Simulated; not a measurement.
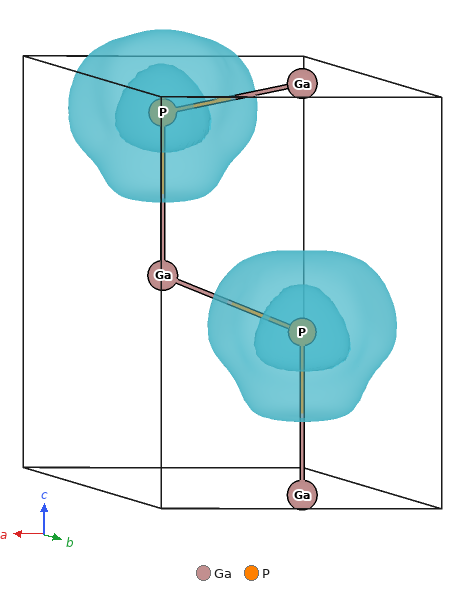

Figure. GaP. Isosurface of the electron localisation function at 0.65 (cyan), seen at an oblique angle. Only the valence region is drawn (cores and ρ < 0.01 e/Å³ removed). Sticks mark near contacts.

Space group P6₃mc; a structure from a database of computed crystals, not necessarily the ambient phase; changed on purpose from its base cell (shift of P3 along [0 0 1], its symmetry partners moved alike: +0.141 A in the relaxed cell; c/a of the conventional cell at fixed volume 1.4877); not relaxed (largest force 0.3 eV/Å).

The calculation used DFT PBEsol, scalar-relativistic, plane waves, PAW.

Core electrons are frozen (PAW), and the valence fields are smoothed inside the atomic spheres.

Input file:

```
crystal:
  lattice:
    - [3.9662001622, 0.0, 0.0]
    - [-1.9831000811, 3.4348300969, 0.0]
    - [0.0, 0.0, 5.9005159812]
  atoms:
    - { symbol: Ga, position: [0.6666666667, 0.3333333333, 0.5000601198] }
    - { symbol: Ga, position: [0.3333333333, 0.6666666667, 6.01198e-05] }
    - { symbol: P, position: [0.6666666667, 0.3333333333, 0.8962559837] }
    - { symbol: P, position: [0.3333333333, 0.6666666667, 0.3962559837] }
basis:
  ecutwfc: 420
kpoints:
  mp_grid: { grid: [9, 9, 4] }
hamiltonian:
  xc: pbesol
scf:
  occupations: { method: gaussian, width: 0.05 }
output:
  forces: true
  stress: true
  eigenvalues: true
  write_density: true
  write_potential: true
  elf: true
  volumetric_format: npy
```

Launched as:

```sh
dft run input.yaml --threads 1 --pin off --max-ram 2048MiB --backend cpu --events-out ev --progress --plain --runs-dir out
```

Below, planes, directions and counts refer to the conventional cell (a = 3.97 Å, b = 3.97 Å, c = 5.90 Å, α = 90.00°, β = 90.00°, γ = 120.00°).

> Describe the localisation domains.

The ELF exceeds this value in two regions on P in which the atom's valence shell and bonds are merged, counted in one cell of 4 atoms. Any copies at cell faces, edges or corners count once.

Values along the shortest contacts:
Ga–P (2.34 Å): the ELF peaks at about 0.90 in the valence shell of P, 0.7 Å from its nucleus, and is about 0.75 at the midpoint.

Timing: the PBEsol single point behind this (4 atoms in its input) took 3.6 s of wall time on one thread of Intel Xeon 6975P-C (Granite Rapids), with a peak memory of 0.37 GiB. The host was shared, so the time is rough. The program was a development build.
